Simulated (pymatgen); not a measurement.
# X-ray and neutron powder patterns of Ga₂Se₃

Ga₂Se₃, orthorhombic, space group Imm2 (No. 44); a = 3.857 Å, b = 11.667 Å and c = 5.623 Å (computed by DFT). Both patterns were computed from this one structure by kinematic theory, for Cu Kα radiation (1.5418 Å) and neutrons of 1.909 Å (nuclear scattering alone). The axis Q = 4π sin θ/λ doesn’t depend on the wavelength, so lines of the same planes stand at the same place.

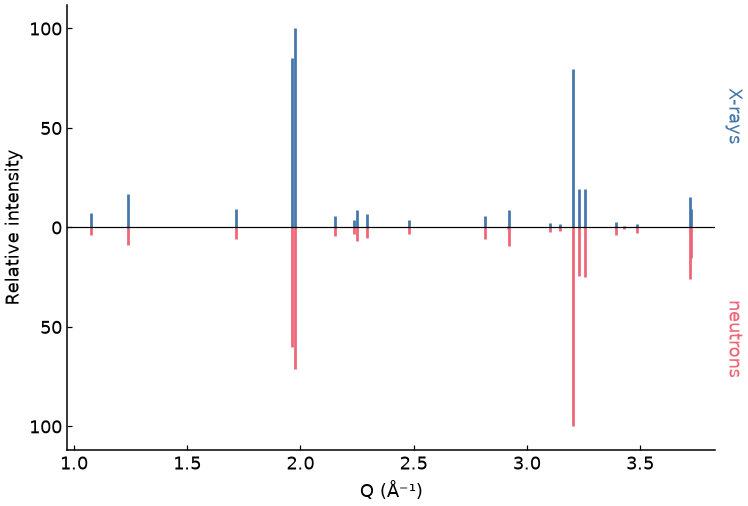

In the range that both cover, (101) (d = 3.181 Å) is the strongest line with X-rays and (132) (d = 1.962 Å) with neutrons. (101) goes from 100 % with X-rays to 71 % with neutrons. X-rays scatter from electrons, so Se with 34 of them outweighs Ga with 31, and the atoms' scattering falls off towards high Q. Neutrons scatter from nuclei, without such a fall-off, and with scattering lengths that have nothing to do with the number of electrons: 8.0 fm for Se and 7.3 fm for Ga. The X-ray pattern was computed with a B factor of 0.7 Å², the neutron pattern with the atoms at rest. Both patterns are scaled to their strongest line in the range shown; lines under about 0.5 % are missing. The run says nothing on whether this crystal structure is the stable one.

Wall times of the underlying runs (pymatgen, Ga2Se3), all on 1 thread of Arm Neoverse V1, shared host:

| run | wall time |
| --- | --- |
| X-ray powder pattern | 1.4 s |
| neutron powder pattern | 1.4 s |
